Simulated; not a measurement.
# H2ClO (doublet): SPW92, PBE, revPBE over a scan of the distance Cl1–H2 along a hydrogen transfer, cc-pVDZ

Aim: run H2ClO (doublet) with these functionals over a scan of the distance Cl1–H2 along a hydrogen transfer, and hold them against the top wave-function level at the same points.

Method: cc-pVDZ, all electrons in the functionals; program: unnamed code, Gaussian basis.

Plan: SPW92, PBE, revPBE, at 1.189 Å; 1.279 Å; 1.365 Å; 1.452 Å; 1.538 Å; 1.625 Å; 1.711 Å; 1.798 Å; 1.884 Å.

19 further runs of the same task are left out: 9 for a known fault of the program, 1 for a mislabelled method, 7 that didn't finish, 2 set aside as unsound or not needed.

## (1) The geometry

The geometry derives from fragments relaxed apart (PBE0/def2-TZVP) and kept rigid, so it is no stationary point. A hydrogen atom is moved between rigid fragments.

4 atoms, charge 0, spin multiplicity 2.

Atoms are counted from 1 here; the program's logs count them from 0.

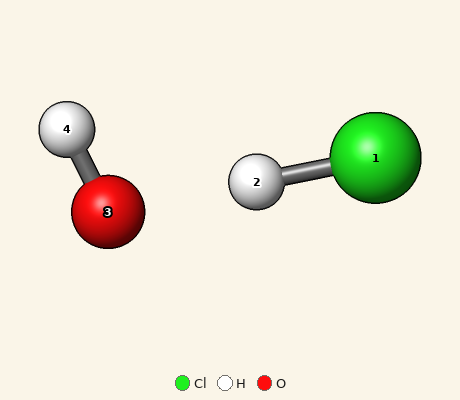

The structure; chlorine green, hydrogen white, oxygen red; atoms are numbered from 1 in the order of the file.

No dispersion term is added.

The geometry shown and the zero of energy belong to the point 1.279 Å. The yardstick, UCCSDT(Q), and other wave-function levels (R restricted, U unrestricted, valence and pair active spaces) come from earlier runs.

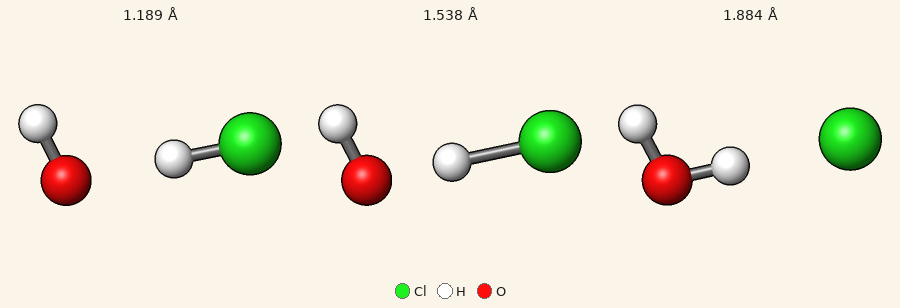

Three points of the scan; sticks are drawn by distance.

## (2) SPW92, 1.189 Å

in.yaml reads:

```yaml
crystal:
  periodic: [false, false, false]
  atoms:
    - {symbol: Cl, position_ang: [-1.797215, 0.234988, 0.000000]}
    - {symbol: H, position_ang: [-0.608215, 0.234988, 0.000000]}
    - {symbol: O, position_ang: [1.076785, 0.234988, 0.000000]}
    - {symbol: H, position_ang: [1.328644, -0.704963, 0.000000]}
basis:
  gaussian: {orbitals: cc-pVDZ}
magnetization: {spin_polarized: true, initial_magnetization: 1}
hamiltonian: {xc: {name: SPW92}}
```

On the command line:

```bash
> dft run in.yaml --threads 1 --pin off --events-out ev --progress --plain --max-ram 2393MiB
```

Standard output:

```text
Functional definition: SPW92
  name "SPW92"
  cite "Dirac, Proc. Camb. Phil. Soc. 26, 376 (1930) doi:10.1017/S0305004100016108"
  cite "Slater, Phys. Rev. 81, 385 (1951) doi:10.1103/PhysRev.81.385"
  cite "Perdew & Wang, Phys. Rev. B 45, 13244 (1992) doi:10.1103/PhysRevB.45.13244"
  exchange = slater_x
  correlation = pw_c
515 factors; their error is unknown
mean field evaluation 1: about -14530.3881 eV, gradient 4.7e1 eV
mean field evaluation 2: about -14394.0319 eV, gradient 1.3e2 eV
mean field evaluation 4: about -14543.0556 eV, gradient 9.2e0 eV
mean field evaluation 8: about -14543.5258 eV, gradient 6.3e-1 eV
mean field evaluation 16: about -14543.4964 eV, gradient 1.2e-4 eV
mean field evaluation 32: about -14543.3076 eV, gradient 5.4e-1 eV
mean field evaluation 64: about -14536.8578 eV, gradient 2.7e1 eV
mean field -14543.49644455 eV, -534.4636364013 hartree, gradient 2.4e-6 eV, S^2 0.751680; 7 other end points of the search recorded, 0 dependent functions left out
reference -14543.49646267 eV, -534.4636370671 hartree; 14, 13 occupied and 28, 29 virtual orbitals, 515 factors
Total energy: -14543.49646267 eV, -534.4636370671 hartree
```

Wall time 1.6 s (1 thread of Arm Neoverse V2, shared host).

From the report: ⟨S²⟩ of the determinant 0.752 (pure doublet: 0.75).

## (3) SPW92, 1.279 Å

in.yaml reads:

```yaml
crystal:
  periodic: [false, false, false]
  atoms:
    - {symbol: Cl, position_ang: [-1.819665, 0.234988, 0.000000]}
    - {symbol: H, position_ang: [-0.540865, 0.234988, 0.000000]}
    - {symbol: O, position_ang: [1.054335, 0.234988, 0.000000]}
    - {symbol: H, position_ang: [1.306194, -0.704963, 0.000000]}
basis:
  gaussian: {orbitals: cc-pVDZ}
magnetization: {spin_polarized: true, initial_magnetization: 1}
hamiltonian: {xc: {name: SPW92}}
```

Same command.

Standard output (excerpt; [...] marks lines left out):

```text
Functional definition: SPW92
  name "SPW92"
  cite "Dirac, Proc. Camb. Phil. Soc. 26, 376 (1930) doi:10.1017/S0305004100016108"
  cite "Slater, Phys. Rev. 81, 385 (1951) doi:10.1103/PhysRev.81.385"
  cite "Perdew & Wang, Phys. Rev. B 45, 13244 (1992) doi:10.1103/PhysRevB.45.13244"
[...]
515 factors; their error is unknown
[...]
mean field -14543.88956433 eV, -534.4780832868 hartree, gradient 8.3e-6 eV, S^2 0.751655; 10 other end points of the search recorded, 0 dependent functions left out
reference -14543.88958249 eV, -534.4780839541 hartree; 14, 13 occupied and 28, 29 virtual orbitals, 515 factors
Total energy: -14543.88958249 eV, -534.4780839541 hartree
```

Wall time 2.2 s (1 thread of Arm Neoverse V2, shared host).

From the report: ⟨S²⟩ of the determinant 0.752 (pure doublet: 0.75).

## (4) SPW92, 1.365 Å

in.yaml reads:

```yaml
crystal:
  periodic: [false, false, false]
  atoms:
    - {symbol: Cl, position_ang: [-1.841215, 0.234988, 0.000000]}
    - {symbol: H, position_ang: [-0.476215, 0.234988, 0.000000]}
    - {symbol: O, position_ang: [1.032785, 0.234988, 0.000000]}
    - {symbol: H, position_ang: [1.284644, -0.704963, 0.000000]}
basis:
  gaussian: {orbitals: cc-pVDZ}
magnetization: {spin_polarized: true, initial_magnetization: 1}
hamiltonian: {xc: {name: SPW92}}
```

Same command.

Standard output (excerpt; [...] marks lines left out):

```text
Functional definition: SPW92
  name "SPW92"
  cite "Dirac, Proc. Camb. Phil. Soc. 26, 376 (1930) doi:10.1017/S0305004100016108"
  cite "Slater, Phys. Rev. 81, 385 (1951) doi:10.1103/PhysRev.81.385"
  cite "Perdew & Wang, Phys. Rev. B 45, 13244 (1992) doi:10.1103/PhysRevB.45.13244"
[...]
515 factors; their error is unknown
[...]
mean field -14544.06667854 eV, -534.4845921139 hartree, gradient 4.5e-6 eV, S^2 0.751575; 10 other end points of the search recorded, 0 dependent functions left out
reference -14544.06669674 eV, -534.4845927827 hartree; 14, 13 occupied and 28, 29 virtual orbitals, 515 factors
Total energy: -14544.06669674 eV, -534.4845927827 hartree
```

It took 2.2 s on 1 thread of Arm Neoverse V2, shared host.

From the report: ⟨S²⟩ of the determinant 0.752 (pure doublet: 0.75).

From 1.279 Å: -17.1 kJ/mol.

## (5) SPW92, 1.452 Å

in.yaml reads:

```yaml
crystal:
  periodic: [false, false, false]
  atoms:
    - {symbol: Cl, position_ang: [-1.862965, 0.234988, 0.000000]}
    - {symbol: H, position_ang: [-0.410965, 0.234988, 0.000000]}
    - {symbol: O, position_ang: [1.011035, 0.234988, 0.000000]}
    - {symbol: H, position_ang: [1.262894, -0.704963, 0.000000]}
basis:
  gaussian: {orbitals: cc-pVDZ}
magnetization: {spin_polarized: true, initial_magnetization: 1}
hamiltonian: {xc: {name: SPW92}}
```

Launched as before.

Standard output (excerpt; [...] marks lines left out):

```text
Functional definition: SPW92
  name "SPW92"
  cite "Dirac, Proc. Camb. Phil. Soc. 26, 376 (1930) doi:10.1017/S0305004100016108"
  cite "Slater, Phys. Rev. 81, 385 (1951) doi:10.1103/PhysRev.81.385"
  cite "Perdew & Wang, Phys. Rev. B 45, 13244 (1992) doi:10.1103/PhysRevB.45.13244"
[...]
515 factors; their error is unknown
[...]
mean field -14544.16654571 eV, -534.4882621646 hartree, gradient 6.0e-6 eV, S^2 0.751424; 10 other end points of the search recorded, 0 dependent functions left out
reference -14544.16656394 eV, -534.4882628347 hartree; 14, 13 occupied and 28, 29 virtual orbitals, 515 factors
Total energy: -14544.16656394 eV, -534.4882628347 hartree
```

Wall time 2.3 s (1 thread of Arm Neoverse V2, shared host).

From the report: ⟨S²⟩ of the determinant 0.751 (pure doublet: 0.75).

From 1.279 Å: -26.7 kJ/mol.

## (6) SPW92, 1.538 Å

in.yaml reads:

```yaml
crystal:
  periodic: [false, false, false]
  atoms:
    - {symbol: Cl, position_ang: [-1.884465, 0.234988, 0.000000]}
    - {symbol: H, position_ang: [-0.346465, 0.234988, 0.000000]}
    - {symbol: O, position_ang: [0.989535, 0.234988, 0.000000]}
    - {symbol: H, position_ang: [1.241394, -0.704963, 0.000000]}
basis:
  gaussian: {orbitals: cc-pVDZ}
magnetization: {spin_polarized: true, initial_magnetization: 1}
hamiltonian: {xc: {name: SPW92}}
```

Launched as before.

Standard output (excerpt; [...] marks lines left out):

```text
Functional definition: SPW92
  name "SPW92"
  cite "Dirac, Proc. Camb. Phil. Soc. 26, 376 (1930) doi:10.1017/S0305004100016108"
  cite "Slater, Phys. Rev. 81, 385 (1951) doi:10.1103/PhysRev.81.385"
  cite "Perdew & Wang, Phys. Rev. B 45, 13244 (1992) doi:10.1103/PhysRevB.45.13244"
[...]
515 factors; their error is unknown
[...]
mean field -14544.26192234 eV, -534.4917671911 hartree, gradient 5.7e-6 eV, S^2 0.751225; 10 other end points of the search recorded, 0 dependent functions left out
reference -14544.26194060 eV, -534.4917678622 hartree; 14, 13 occupied and 28, 29 virtual orbitals, 515 factors
Total energy: -14544.26194060 eV, -534.4917678622 hartree
```

Run time: 2.7 s. Hardware: 1 thread of Arm Neoverse V2, shared host.

From the report: ⟨S²⟩ of the determinant 0.751 (pure doublet: 0.75).

From 1.279 Å: -35.9 kJ/mol.

## (7) SPW92, 1.625 Å

in.yaml reads:

```yaml
crystal:
  periodic: [false, false, false]
  atoms:
    - {symbol: Cl, position_ang: [-1.906215, 0.234988, 0.000000]}
    - {symbol: H, position_ang: [-0.281215, 0.234988, 0.000000]}
    - {symbol: O, position_ang: [0.967785, 0.234988, 0.000000]}
    - {symbol: H, position_ang: [1.219644, -0.704963, 0.000000]}
basis:
  gaussian: {orbitals: cc-pVDZ}
magnetization: {spin_polarized: true, initial_magnetization: 1}
hamiltonian: {xc: {name: SPW92}}
```

The command is unchanged.

Standard output (excerpt; [...] marks lines left out):

```text
Functional definition: SPW92
  name "SPW92"
  cite "Dirac, Proc. Camb. Phil. Soc. 26, 376 (1930) doi:10.1017/S0305004100016108"
  cite "Slater, Phys. Rev. 81, 385 (1951) doi:10.1103/PhysRev.81.385"
  cite "Perdew & Wang, Phys. Rev. B 45, 13244 (1992) doi:10.1103/PhysRevB.45.13244"
[...]
515 factors; their error is unknown
[...]
mean field -14544.39189310 eV, -534.4965435287 hartree, gradient 6.2e-6 eV, S^2 0.751028; 10 other end points of the search recorded, 0 dependent functions left out
reference -14544.39191139 eV, -534.4965442006 hartree; 14, 13 occupied and 28, 29 virtual orbitals, 515 factors
Total energy: -14544.39191139 eV, -534.4965442006 hartree
```

It took 2.6 s on 1 thread of Arm Neoverse V2, shared host.

From the report: ⟨S²⟩ of the determinant 0.751 (pure doublet: 0.75).

From 1.279 Å: -48.5 kJ/mol.

## (8) SPW92, 1.711 Å

in.yaml reads:

```yaml
crystal:
  periodic: [false, false, false]
  atoms:
    - {symbol: Cl, position_ang: [-1.927715, 0.234988, 0.000000]}
    - {symbol: H, position_ang: [-0.216715, 0.234988, 0.000000]}
    - {symbol: O, position_ang: [0.946285, 0.234988, 0.000000]}
    - {symbol: H, position_ang: [1.198144, -0.704963, 0.000000]}
basis:
  gaussian: {orbitals: cc-pVDZ}
magnetization: {spin_polarized: true, initial_magnetization: 1}
hamiltonian: {xc: {name: SPW92}}
```

Launched as before.

Standard output (excerpt; [...] marks lines left out):

```text
Functional definition: SPW92
  name "SPW92"
  cite "Dirac, Proc. Camb. Phil. Soc. 26, 376 (1930) doi:10.1017/S0305004100016108"
  cite "Slater, Phys. Rev. 81, 385 (1951) doi:10.1103/PhysRev.81.385"
  cite "Perdew & Wang, Phys. Rev. B 45, 13244 (1992) doi:10.1103/PhysRevB.45.13244"
[...]
515 factors; their error is unknown
[...]
mean field -14544.55032926 eV, -534.5023659500 hartree, gradient 7.2e-6 eV, S^2 0.750881; 10 other end points of the search recorded, 0 dependent functions left out
reference -14544.55034756 eV, -534.5023666226 hartree; 14, 13 occupied and 28, 29 virtual orbitals, 515 factors
Total energy: -14544.55034756 eV, -534.5023666226 hartree
```

Wall time 2.6 s (1 thread of Arm Neoverse V2, shared host).

From the report: ⟨S²⟩ of the determinant 0.751 (pure doublet: 0.75).

From 1.279 Å: -63.8 kJ/mol.

## (9) SPW92, 1.798 Å

in.yaml reads:

```yaml
crystal:
  periodic: [false, false, false]
  atoms:
    - {symbol: Cl, position_ang: [-1.949465, 0.234988, 0.000000]}
    - {symbol: H, position_ang: [-0.151465, 0.234988, 0.000000]}
    - {symbol: O, position_ang: [0.924535, 0.234988, 0.000000]}
    - {symbol: H, position_ang: [1.176394, -0.704963, 0.000000]}
basis:
  gaussian: {orbitals: cc-pVDZ}
magnetization: {spin_polarized: true, initial_magnetization: 1}
hamiltonian: {xc: {name: SPW92}}
```

Launched as before.

Standard output (excerpt; [...] marks lines left out):

```text
Functional definition: SPW92
  name "SPW92"
  cite "Dirac, Proc. Camb. Phil. Soc. 26, 376 (1930) doi:10.1017/S0305004100016108"
  cite "Slater, Phys. Rev. 81, 385 (1951) doi:10.1103/PhysRev.81.385"
  cite "Perdew & Wang, Phys. Rev. B 45, 13244 (1992) doi:10.1103/PhysRevB.45.13244"
[...]
515 factors; their error is unknown
[...]
mean field -14544.69348438 eV, -534.5076268036 hartree, gradient 2.3e-6 eV, S^2 0.750787; 10 other end points of the search recorded, 0 dependent functions left out
reference -14544.69350268 eV, -534.5076274762 hartree; 14, 13 occupied and 28, 29 virtual orbitals, 515 factors
Total energy: -14544.69350268 eV, -534.5076274762 hartree
```

It took 2.6 s on 1 thread of Arm Neoverse V2, shared host.

From the report: ⟨S²⟩ of the determinant 0.751 (pure doublet: 0.75).

From 1.279 Å: -77.6 kJ/mol.

## (10) SPW92, 1.884 Å

in.yaml reads:

```yaml
crystal:
  periodic: [false, false, false]
  atoms:
    - {symbol: Cl, position_ang: [-1.970965, 0.234988, 0.000000]}
    - {symbol: H, position_ang: [-0.086965, 0.234988, 0.000000]}
    - {symbol: O, position_ang: [0.903035, 0.234988, 0.000000]}
    - {symbol: H, position_ang: [1.154894, -0.704963, 0.000000]}
basis:
  gaussian: {orbitals: cc-pVDZ}
magnetization: {spin_polarized: true, initial_magnetization: 1}
hamiltonian: {xc: {name: SPW92}}
```

Launched as before.

Standard output (excerpt; [...] marks lines left out):

```text
Functional definition: SPW92
  name "SPW92"
  cite "Dirac, Proc. Camb. Phil. Soc. 26, 376 (1930) doi:10.1017/S0305004100016108"
  cite "Slater, Phys. Rev. 81, 385 (1951) doi:10.1103/PhysRev.81.385"
  cite "Perdew & Wang, Phys. Rev. B 45, 13244 (1992) doi:10.1103/PhysRevB.45.13244"
[...]
515 factors; their error is unknown
[...]
mean field -14544.71902830 eV, -534.5085655254 hartree, gradient 6.3e-6 eV, S^2 0.750736; 10 other end points of the search recorded, 0 dependent functions left out
reference -14544.71904658 eV, -534.5085661973 hartree; 14, 13 occupied and 28, 29 virtual orbitals, 515 factors
Total energy: -14544.71904658 eV, -534.5085661973 hartree
```

Run time: 2.9 s. Hardware: 1 thread of Arm Neoverse V2, shared host.

From the report: ⟨S²⟩ of the determinant 0.751 (pure doublet: 0.75).

From 1.279 Å: -80.0 kJ/mol.

## (11) PBE, 1.189 Å

in.yaml reads:

```yaml
crystal:
  periodic: [false, false, false]
  atoms:
    - {symbol: Cl, position_ang: [-1.797215, 0.234988, 0.000000]}
    - {symbol: H, position_ang: [-0.608215, 0.234988, 0.000000]}
    - {symbol: O, position_ang: [1.076785, 0.234988, 0.000000]}
    - {symbol: H, position_ang: [1.328644, -0.704963, 0.000000]}
basis:
  gaussian: {orbitals: cc-pVDZ}
magnetization: {spin_polarized: true, initial_magnetization: 1}
hamiltonian: {xc: {name: PBE}}
output: {orbitals: {seedname: orbitals}}
```

Same command.

Standard output:

```text
Functional definition: PBE
  name "PBE"
  cite "Perdew, Burke & Ernzerhof, Phys. Rev. Lett. 77, 3865 (1996) doi:10.1103/PhysRevLett.77.3865"
  parent pbe
  parameter kappa = 0.804
  parameter beta = 0.06672455060314922
  exchange = pbe_x(kappa = kappa, mu = beta*pi^2/3)
  correlation = pbe_c(beta = beta)
515 factors; their error is unknown
mean field evaluation 1: about -14579.0455 eV, gradient 4.8e1 eV
mean field evaluation 2: about -14441.7018 eV, gradient 1.3e2 eV
mean field evaluation 4: about -14591.9906 eV, gradient 8.9e0 eV
mean field evaluation 8: about -14592.3937 eV, gradient 3.0e-1 eV
mean field evaluation 16: about -14592.3624 eV, gradient 1.2e-5 eV
mean field evaluation 32: about -14592.2992 eV, gradient 3.5e0 eV
mean field evaluation 64: about -14592.3568 eV, gradient 7.4e-1 eV
mean field -14592.36239034 eV, -536.2594267865 hartree, gradient 3.3e-6 eV, S^2 0.751706; 7 other end points of the search recorded, 0 dependent functions left out
reference -14592.36240962 eV, -536.2594274952 hartree; 14, 13 occupied and 28, 29 virtual orbitals, 515 factors
Total energy: -14592.36240962 eV, -536.2594274952 hartree
```

It took 4.3 s on 1 thread of Arm Neoverse V2, shared host.

From the report: ⟨S²⟩ of the determinant 0.752 (pure doublet: 0.75).

## (12) PBE, 1.279 Å

in.yaml reads:

```yaml
crystal:
  periodic: [false, false, false]
  atoms:
    - {symbol: Cl, position_ang: [-1.819665, 0.234988, 0.000000]}
    - {symbol: H, position_ang: [-0.540865, 0.234988, 0.000000]}
    - {symbol: O, position_ang: [1.054335, 0.234988, 0.000000]}
    - {symbol: H, position_ang: [1.306194, -0.704963, 0.000000]}
basis:
  gaussian: {orbitals: cc-pVDZ}
magnetization: {spin_polarized: true, initial_magnetization: 1}
hamiltonian: {xc: {name: PBE}}
output: {orbitals: {seedname: orbitals}}
```

Launched as before.

Standard output:

```text
Functional definition: PBE
  name "PBE"
  cite "Perdew, Burke & Ernzerhof, Phys. Rev. Lett. 77, 3865 (1996) doi:10.1103/PhysRevLett.77.3865"
  parent pbe
  parameter kappa = 0.804
  parameter beta = 0.06672455060314922
  exchange = pbe_x(kappa = kappa, mu = beta*pi^2/3)
  correlation = pbe_c(beta = beta)
515 factors; their error is unknown
mean field evaluation 1: about -14580.2568 eV, gradient 4.7e1 eV
mean field evaluation 2: about -14451.0958 eV, gradient 1.3e2 eV
mean field evaluation 4: about -14592.2503 eV, gradient 9.4e0 eV
mean field evaluation 8: about -14592.7229 eV, gradient 7.9e-1 eV
mean field evaluation 16: about -14592.6948 eV, gradient 3.7e-4 eV
mean field evaluation 32: about -14592.5279 eV, gradient 3.1e-1 eV
mean field evaluation 64: about -14592.5464 eV, gradient 7.0e-1 eV
mean field -14592.69481228 eV, -536.2716430675 hartree, gradient 6.7e-6 eV, S^2 0.751700; 7 other end points of the search recorded, 0 dependent functions left out
reference -14592.69483157 eV, -536.2716437765 hartree; 14, 13 occupied and 28, 29 virtual orbitals, 515 factors
Total energy: -14592.69483157 eV, -536.2716437765 hartree
```

Wall time 4 s (1 thread of Arm Neoverse V2, shared host).

From the report: ⟨S²⟩ of the determinant 0.752 (pure doublet: 0.75).

## (13) PBE, 1.365 Å

in.yaml reads:

```yaml
crystal:
  periodic: [false, false, false]
  atoms:
    - {symbol: Cl, position_ang: [-1.841215, 0.234988, 0.000000]}
    - {symbol: H, position_ang: [-0.476215, 0.234988, 0.000000]}
    - {symbol: O, position_ang: [1.032785, 0.234988, 0.000000]}
    - {symbol: H, position_ang: [1.284644, -0.704963, 0.000000]}
basis:
  gaussian: {orbitals: cc-pVDZ}
magnetization: {spin_polarized: true, initial_magnetization: 1}
hamiltonian: {xc: {name: PBE}}
output: {orbitals: {seedname: orbitals}}
```

The command is unchanged.

Standard output (excerpt; [...] marks lines left out):

```text
Functional definition: PBE
  name "PBE"
  cite "Perdew, Burke & Ernzerhof, Phys. Rev. Lett. 77, 3865 (1996) doi:10.1103/PhysRevLett.77.3865"
  parent pbe
[...]
515 factors; their error is unknown
[...]
mean field -14592.81250001 eV, -536.2759680118 hartree, gradient 8.5e-6 eV, S^2 0.751648; 11 other end points of the search recorded, 0 dependent functions left out
reference -14592.81251934 eV, -536.2759687221 hartree; 14, 13 occupied and 28, 29 virtual orbitals, 515 factors
Total energy: -14592.81251934 eV, -536.2759687221 hartree
```

Wall time 5 s (1 thread of Arm Neoverse V2, shared host).

From the report: ⟨S²⟩ of the determinant 0.752 (pure doublet: 0.75).

From 1.279 Å: -11.4 kJ/mol.

## (14) PBE, 1.452 Å

in.yaml reads:

```yaml
crystal:
  periodic: [false, false, false]
  atoms:
    - {symbol: Cl, position_ang: [-1.862965, 0.234988, 0.000000]}
    - {symbol: H, position_ang: [-0.410965, 0.234988, 0.000000]}
    - {symbol: O, position_ang: [1.011035, 0.234988, 0.000000]}
    - {symbol: H, position_ang: [1.262894, -0.704963, 0.000000]}
basis:
  gaussian: {orbitals: cc-pVDZ}
magnetization: {spin_polarized: true, initial_magnetization: 1}
hamiltonian: {xc: {name: PBE}}
output: {orbitals: {seedname: orbitals}}
```

Same command.

Standard output (excerpt; [...] marks lines left out):

```text
Functional definition: PBE
  name "PBE"
  cite "Perdew, Burke & Ernzerhof, Phys. Rev. Lett. 77, 3865 (1996) doi:10.1103/PhysRevLett.77.3865"
  parent pbe
[...]
515 factors; their error is unknown
[...]
mean field -14592.85791410 eV, -536.2776369489 hartree, gradient 3.3e-6 eV, S^2 0.751532; 10 other end points of the search recorded, 0 dependent functions left out
reference -14592.85793349 eV, -536.2776376614 hartree; 14, 13 occupied and 28, 29 virtual orbitals, 515 factors
Total energy: -14592.85793349 eV, -536.2776376614 hartree
```

It took 5.5 s on 1 thread of Arm Neoverse V2, shared host.

From the report: ⟨S²⟩ of the determinant 0.752 (pure doublet: 0.75).

From 1.279 Å: -15.7 kJ/mol.

## (15) PBE, 1.538 Å

in.yaml reads:

```yaml
crystal:
  periodic: [false, false, false]
  atoms:
    - {symbol: Cl, position_ang: [-1.884465, 0.234988, 0.000000]}
    - {symbol: H, position_ang: [-0.346465, 0.234988, 0.000000]}
    - {symbol: O, position_ang: [0.989535, 0.234988, 0.000000]}
    - {symbol: H, position_ang: [1.241394, -0.704963, 0.000000]}
basis:
  gaussian: {orbitals: cc-pVDZ}
magnetization: {spin_polarized: true, initial_magnetization: 1}
hamiltonian: {xc: {name: PBE}}
output: {orbitals: {seedname: orbitals}}
```

The command is unchanged.

Standard output (excerpt; [...] marks lines left out):

```text
Functional definition: PBE
  name "PBE"
  cite "Perdew, Burke & Ernzerhof, Phys. Rev. Lett. 77, 3865 (1996) doi:10.1103/PhysRevLett.77.3865"
  parent pbe
[...]
515 factors; their error is unknown
[...]
mean field -14592.91220000 eV, -536.2796319190 hartree, gradient 9.7e-6 eV, S^2 0.751375; 11 other end points of the search recorded, 0 dependent functions left out
reference -14592.91221947 eV, -536.2796326342 hartree; 14, 13 occupied and 28, 29 virtual orbitals, 515 factors
Total energy: -14592.91221947 eV, -536.2796326342 hartree
```

It took 5 s on 1 thread of Arm Neoverse V2, shared host.

From the report: ⟨S²⟩ of the determinant 0.751 (pure doublet: 0.75).

From 1.279 Å: -21.0 kJ/mol.

(Part 1 of 2 ends here.)
